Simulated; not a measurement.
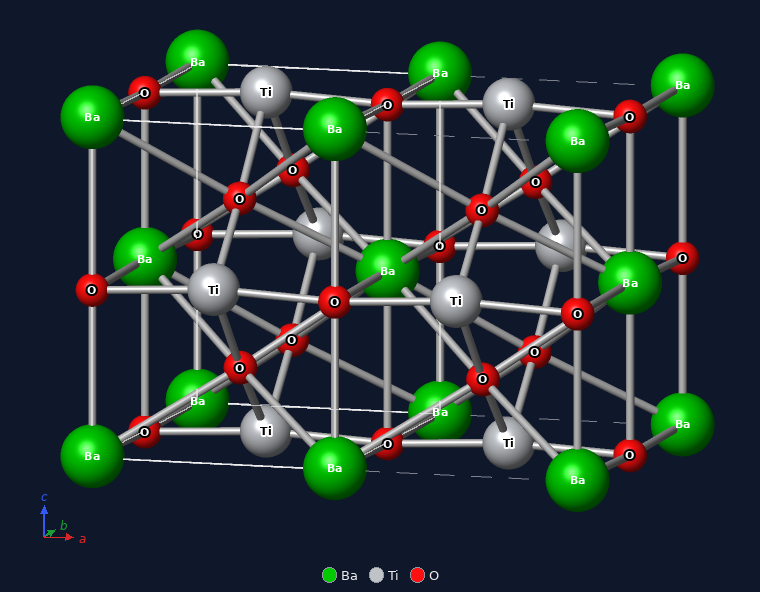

Structure drawing (ball-and-stick), viewed slightly off an axis. The structure is repeated 2×1×1 times; solid lines mark one conventional unit cell.

BaTiO3, space group Amm2 (No. 38), a = 4.00 Å, b = 5.68 Å, c = 5.41 Å, α = 90.00°, β = 90.00°, γ = 90.00°.

Results below were computed with DFT r2SCAN+U, scalar-relativistic, plane waves, PAW; the settings were a basis cut at 500 eV, k-points about 0.27 Å⁻¹ apart, Gaussian smearing of 0.05 eV, U_eff = 4.00 eV on Ti d, no spin polarisation.

What is the electronic character?

A semiconductor at this level, with a gap of 2.90 eV on the k-mesh (the true edges may lie between mesh points, so the gap can be somewhat smaller).

Under what pressure is the structure?

The computed pressure is 10.3 GPa (compressed: it would expand). The stress isn't hydrostatic: its largest component is 19.4 GPa.

The structure comes from a structure as deposited in the Crystallography Open Database. The cell was then strained or its atoms displaced on purpose. It was run through an electronic-structure code as a DFT input.

At this level of theory the run's own cell isn't at rest (compressed, at 10 GPa), so its distances can differ from those at equilibrium, the more so the softer the solid.

Time and hardware: the r2SCAN+U single point behind this (5 atoms in its input) took 6.8 s on 2 threads of AMD EPYC 9R45 (Zen 5), with a peak memory of 0.6 GiB. The command was `dft run input.yaml --threads 2 --pin off --max-ram 5120MiB --backend cpu --events-out ev --progress --plain --runs-dir out`. The host was shared, and the program was a development build.
